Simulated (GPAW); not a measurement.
# The Ru L₃ edge of BaRu₂P₂, by direction of the field

BaRu₂P₂ (space group I4/mmm, No. 139), a = 4.037 Å and c = 12.309 Å. The absorbing Ru atom has four P at 2.31 Å and four Ru at 2.85 Å as nearest neighbours. GPAW gave the spectrum, with LDA and dipole transitions into the empty bands. One of the 20 atoms of the repeated cell carries a core hole, and the excited electron sits in the lowest empty state. The lines are broadened by a Gaussian of 2 eV full width that widens to 3.5 eV at 25 eV.

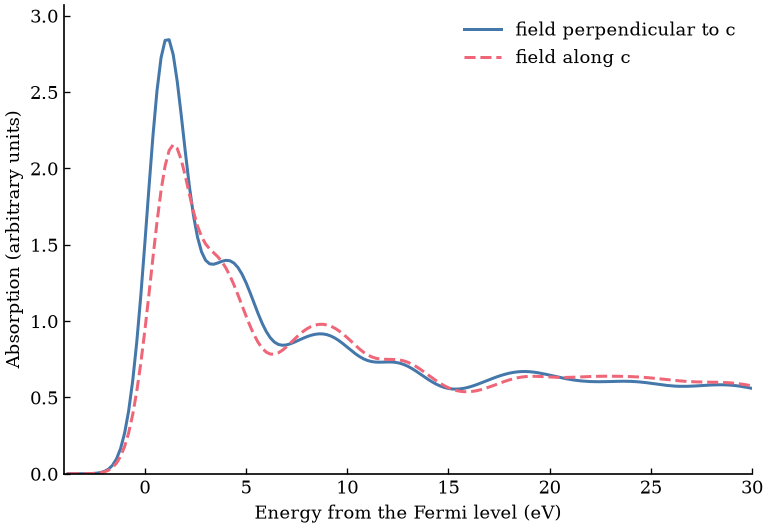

The highest maximum belongs to the field perpendicular to c, at 1.1 eV; the curve for the field along c peaks at 1.4 eV with 76 % of that height. The curves are means over the equivalent atoms of the cell. Only the L₃ part is shown: the L₂ edge isn't added. With holes 6.8 Å apart the shape may not be converged with the size of the cell. The structure is taken as given: this run doesn't tell whether it is the form that the compound takes at room conditions.

Unless a measurement is named, the values are calculated.

What the underlying runs cost (GPAW, LDA, BaP2Ru2, cutoff 430 eV), all on 4 MPI ranks of Arm Neoverse V2, shared host:

| run | atoms | k-mesh | spectrum's k-mesh | empty bands | core hole | wall time |
| --- | --- | --- | --- | --- | --- | --- |
| SCF | 5 | 9×9×9 | – | – | – | 71 s |
| core-level spectrum | 20 | 4×3×3 | 4×4×4 | 281 | XCH | 25 min |
